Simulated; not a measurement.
# BH3F (doublet): the correlation ladder at distance B1–H4 along a hydrogen transfer = 1.333 Å, cc-pVDZ, part 2 of 2

Gaussian basis; cc-pVDZ, core rule «outside noble gas», up to 2 orbitals frozen. The steps go on from the part before.

### Step 7. CCSDT(Q) on ROHF

The input, in.yaml:

```yaml
crystal:
  periodic: [false, false, false]
  atoms:
    - {symbol: B, position_ang: [-1.403419, 0.000000, 0.000000]}
    - {symbol: H, position_ang: [-2.000153, 1.033571, 0.000000]}
    - {symbol: H, position_ang: [-2.000153, -1.033571, 0.000000]}
    - {symbol: H, position_ang: [-0.070419, 0.000000, 0.000000]}
    - {symbol: F, position_ang: [1.014581, 0.000000, 0.000000]}
basis:
  gaussian: {orbitals: cc-pVDZ}
magnetization: {spin_polarized: false, initial_magnetization: 1}
correlation: {method: ccsdt_q, electrons: outside_noble_gas}
```

On the command line:

```console
$ dft run in.yaml --threads 1 --pin off --events-out ev --progress --plain --max-ram 2393MiB
```

Log, cut to the lines that bear on the results:

```text
Functional definition: HF
  name "HF"
  cite "Fock, Z. Phys. 61, 126 (1930) doi:10.1007/BF01340294"
  parent pbe
[...]
744 factors; integrals over basis functions are off by at most 2.2e-7 eV
[...]
mean field -3421.25971475 eV, -125.7289755040 hartree, gradient 7.1e-6 eV, S^2 0.750000; 4 other end points of the search recorded, 0 dependent functions left out
[...]
determinant -3421.25971475 eV, -125.7289755040 hartree, with singles and doubles -3429.78359272 eV, -126.0422222416 hartree
determinant -3418.20485760 eV, -125.6167115743 hartree, with singles and doubles -3427.15973235 eV, -125.9457971517 hartree
determinant -3418.04349502 eV, -125.6107816089 hartree, with singles and doubles -3425.76369066 eV, -125.8944935657 hartree
2 core orbitals not correlated: weight in the atoms' cores, before any rotation towards them, 1.000 or more for the frozen orbitals, at most 0.000 for the correlated occupied ones
reference -3421.25971475 eV, -125.7289755040 hartree; 7, 6 occupied and 34, 35 virtual orbitals, 744 factors
second order -7.79463865 eV of doubles, -0.11746863 eV of singles
cycle   1  -8.22357078 eV  change   -3.1e-1 eV  update   7.6e-2
[...]
cycle  18  -8.67766674 eV  change   -3.5e-7 eV  update   1.5e-6
perturbative correction -0.01506599 eV, -0.0005536647 hartree
Total energy: -3429.95244748 eV, -126.0484275395 hartree
```

Run time: 41 s. Hardware: 1 thread of Arm Neoverse V2, shared host; peak memory 0.68 GiB.

From the report: correlation -8.6927 eV; T1 0.019; largest double amplitude 0.04.

### Step 8. CCSDT(Q) on UHF

in.yaml: that of step 7 with these lines changed.

```diff
@@ -10,3 +10,3 @@
   gaussian: {orbitals: cc-pVDZ}
-magnetization: {spin_polarized: false, initial_magnetization: 1}
+magnetization: {spin_polarized: true, initial_magnetization: 1}
 correlation: {method: ccsdt_q, electrons: outside_noble_gas}
```

Same command.

Log, cut to the lines that bear on the results:

```text
Functional definition: HF
  name "HF"
  cite "Fock, Z. Phys. 61, 126 (1930) doi:10.1007/BF01340294"
  parent pbe
[...]
744 factors; integrals over basis functions are off by at most 2.2e-7 eV
[...]
mean field -3421.49312188 eV, -125.7375530578 hartree, gradient 3.9e-6 eV, S^2 0.771041; 5 other end points of the search recorded, 0 dependent functions left out
determinant -3421.49312188 eV, -125.7375530578 hartree, with singles and doubles -3429.79252459 eV, -126.0425504820 hartree
determinant -3418.33636387 eV, -125.6215443405 hartree, with singles and doubles -3427.15979366 eV, -125.9457994045 hartree
determinant -3418.16996101 eV, -125.6154291482 hartree, with singles and doubles -3425.80118079 eV, -125.8958713027 hartree
determinant -3418.14340340 eV, -125.6144531743 hartree, with singles and doubles -3425.76508321 eV, -125.8945447409 hartree
2 core orbitals not correlated: weight in the atoms' cores, before any rotation towards them, 1.000 or more for the frozen orbitals, at most 0.000 for the correlated occupied ones
reference -3421.49312188 eV, -125.7375530578 hartree; 7, 6 occupied and 34, 35 virtual orbitals, 744 factors
second order -7.57220355 eV of doubles, -0.00000000 eV of singles
cycle   1  -7.99234081 eV  change   -4.2e-1 eV  update   7.1e-2
[...]
cycle  18  -8.44501528 eV  change   -4.2e-8 eV  update   1.4e-6
perturbative correction -0.01549058 eV, -0.0005692683 hartree
Total energy: -3429.95362774 eV, -126.0484709135 hartree
```

Wall time 35 s (1 thread of Arm Neoverse V2, shared host); peak memory 0.53 GiB.

From the report: ⟨S²⟩ of the determinant 0.771 (pure doublet: 0.75); correlation -8.4605 eV; T1 0.015; largest double amplitude 0.04.

### Step 9. CASSCF and MRCISD+Q, 3 electrons in 3 orbitals

in.yaml: that of step 8 with these lines changed.

```diff
@@ -10,3 +10,3 @@
   gaussian: {orbitals: cc-pVDZ}
-magnetization: {spin_polarized: true, initial_magnetization: 1}
-correlation: {method: ccsdt_q, electrons: outside_noble_gas}
+magnetization: {spin_polarized: false, initial_magnetization: 1}
+correlation: {method: fic_mrcisd_q, electrons: outside_noble_gas, active_space: {window: {electrons: 3, orbitals: 3}}}
```

Same command.

Log, cut to the lines that bear on the results:

```text
Functional definition: HF
  name "HF"
  cite "Fock, Z. Phys. 61, 126 (1930) doi:10.1007/BF01340294"
  parent pbe
[...]
386 factors; integrals over basis functions are off by at most 1.7e-3 eV
[...]
mean field -3421.25969173 eV, -125.7289746580 hartree, gradient 9.7e-6 eV, S^2 0.750000; 3 other end points of the search recorded, 0 dependent functions left out
reference -3421.25969173 eV, -125.7289746580 hartree; 9, 8 occupied and 34, 35 virtual orbitals, 386 factors
state -3422.02182190 eV, -125.7569824253 hartree
contracted CI cycle   1: correlation 0.00000000 eV, 0.0000000000 hartree, residual 3.12e1 eV
contracted CI cycle   2: correlation -7.04089285 eV, -0.2587480397 hartree, residual 4.73e0 eV
contracted CI cycle   3: correlation -7.26494393 eV, -0.2669817652 hartree, residual 1.15e0 eV
contracted CI cycle   4: correlation -7.27870626 eV, -0.2674875215 hartree, residual 2.98e-1 eV
[...]
contracted CI cycle   3: correlation -7.60047149 eV, -0.2793121755 hartree, residual 1.30e0 eV
contracted CI cycle   4: correlation -7.61887804 eV, -0.2799886036 hartree, residual 3.39e-1 eV
contracted CI cycle   5: correlation -7.62067357 eV, -0.2800545882 hartree, residual 1.19e-1 eV
contracted CI cycle   6: correlation -7.62086496 eV, -0.2800616216 hartree, residual 4.19e-2 eV
contracted CI cycle   7: correlation -7.62089127 eV, -0.2800625885 hartree, residual 1.54e-2 eV
contracted CI cycle   8: correlation -7.62089427 eV, -0.2800626989 hartree, residual 4.41e-3 eV
contracted CI cycle   9: correlation -7.62089453 eV, -0.2800627085 hartree, residual 1.49e-3 eV
contracted CI cycle  10: correlation -7.62089457 eV, -0.2800627097 hartree, residual 4.49e-4 eV
state -3421.62725147 eV, -125.7424822291 hartree; corrected -3429.86012996 eV, -126.0450349333 hartree
state -3422.02182190 eV, -125.7569824253 hartree; corrected -3429.86405107 eV, -126.0451790316 hartree
Total energy: -3429.86405107 eV, -126.0451790316 hartree
```

Wall time 1.3 s (1 thread of Arm Neoverse V2, shared host).

From the report: 9 determinants; active occupations 1.98, 1.00, 0.02.

### Step 10. CASSCF and NEVPT2, 3 electrons in 3 orbitals

in.yaml: that of step 9 with these lines changed.

```diff
@@ -11,2 +11,2 @@
 magnetization: {spin_polarized: false, initial_magnetization: 1}
-correlation: {method: fic_mrcisd_q, electrons: outside_noble_gas, active_space: {window: {electrons: 3, orbitals: 3}}}
+correlation: {method: sc_nevpt2, electrons: outside_noble_gas, active_space: {window: {electrons: 3, orbitals: 3}}}
```

Same command.

Log, cut to the lines that bear on the results:

```text
Functional definition: HF
  name "HF"
  cite "Fock, Z. Phys. 61, 126 (1930) doi:10.1007/BF01340294"
  parent pbe
[...]
386 factors; integrals over basis functions are off by at most 1.7e-3 eV
[...]
mean field -3421.25969173 eV, -125.7289746580 hartree, gradient 9.7e-6 eV, S^2 0.750000; 3 other end points of the search recorded, 0 dependent functions left out
reference -3421.25969173 eV, -125.7289746580 hartree; 9, 8 occupied and 34, 35 virtual orbitals, 386 factors
state -3422.02182190 eV, -125.7569824253 hartree
state -3422.02182190 eV, -125.7569824253 hartree; corrected -3429.10866651 eV, -126.0174191609 hartree
state -3421.62725147 eV, -125.7424822291 hartree
state -3421.62725147 eV, -125.7424822291 hartree; corrected -3429.17540028 eV, -126.0198715815 hartree
state -3421.62725147 eV, -125.7424822291 hartree; corrected -3429.17540028 eV, -126.0198715815 hartree
the orbitals are reached from a further start. From the first start the search ends at -3422.02181999 eV, -125.7569823548 hartree
WARN: the results are in doubt because another end's mean lies 0.395 eV lower, and its corrected mean 0.067 eV higher
Total energy: -3429.17540028 eV, -126.0198715815 hartree
In doubt: another end's mean lies 0.395 eV lower, and its corrected mean 0.067 eV higher
```

Run time: 0.81 s. Hardware: 1 thread of Arm Neoverse V2, shared host.

From the report: 9 determinants; active occupations 1.98, 1.00, 0.02. Mind the lines of doubt at the end of the log.

### Step 11. All levels against the top one

The yardstick is UCCSDT(Q), where the cluster series has nearly closed. Rows without a time come out of other runs: HF, MP2 and CCSD of CCSD(T), CCSDT of CCSDT(Q), CASSCF and MRCISD of the multireference runs. The times of RCCSD(T), UCCSD(T) include forces.

Differences are taken before rounding.

```
       method  energy from the lowest RHF (meV)  from UCCSDT(Q) (meV)   time
          RHF                               0.0               +8693.9       
          UHF                            -233.4               +8460.5       
         RMP2                           -7912.1                +781.9       
         UMP2                           -7805.6                +888.4       
         CISD                           -7939.7                +754.2  2.5 s
        RCCSD                           -8524.3                +169.7       
        UCCSD                           -8533.3                +160.7       
     RCCSD(T)                           -8660.0                 +33.9  4.2 s
     UCCSD(T)                           -8659.5                 +34.4  4.4 s
      BCCD(T)                           -8660.9                 +33.0  2.2 s
       RCCSDT                           -8677.7                 +16.2       
       UCCSDT                           -8678.4                 +15.5       
    RCCSDT(Q)                           -8692.8                  +1.2   41 s
    UCCSDT(Q)                           -8693.9                     0   35 s
  CASSCF pair                            -762.1               +7931.8       
  MRCISD pair                           -8042.3                +651.6       
MRCISD+Q pair                           -8604.4                 +89.6  1.3 s
```

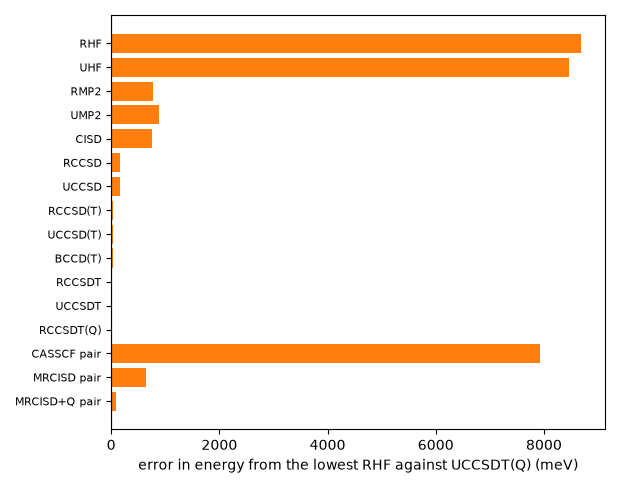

Error of each method against UCCSDT(Q).

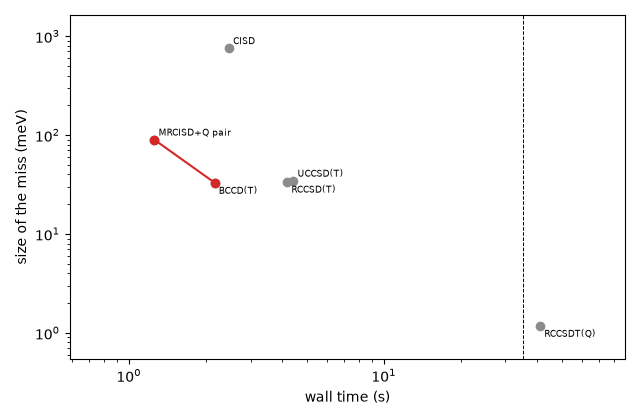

Miss against cost. Red marks the levels that no quicker level drawn beats (of those quicker than the yardstick), and the dashed line is the time of UCCSDT(Q). Times are from a shared host.

Not comparable, so not listed: CASSCF and NEVPT2, 3 electrons in 3 orbitals (they don't share determinant, frozen orbitals or solution with the rows shown, or repeat one).

### Step 12. Summary of results

What follows sums up all 2 parts.

| quantity | value |
| --- | --- |
| UCCSDT(Q) below the RHF energy | -8.6939 eV |
| RMP2 from UCCSDT(Q) | +781.9 meV |
| UMP2 from UCCSDT(Q) | +888.4 meV |
| RCCSD from UCCSDT(Q) | +169.7 meV |
| RCCSD(T) from UCCSDT(Q) | +33.9 meV |
| UCCSD(T) from UCCSDT(Q) | +34.4 meV |
| RCCSDT(Q) from UCCSDT(Q) | +1.2 meV |
| MRCISD+Q pair from UCCSDT(Q) | +89.6 meV |
| levels within 1 kcal/mol (43 meV) | RCCSD(T), UCCSD(T), BCCD(T), RCCSDT, UCCSDT, RCCSDT(Q) |
| T1 diagnostic | 0.019 |

**Reading.** RCCSD(T) misses by +33.9 meV, 0.4 % of the correlation energy. These misses are within one basis, not against nature; the frozen cores of restricted and unrestricted runs differ, which can shift their rows.

For cost: BCCD(T) gets within 33.0 meV in 2.2 s, where UCCSDT(Q) took 35 s; the quickest level in the cost chart, MRCISD+Q pair, takes 1.3 s and misses by 89.6 meV.
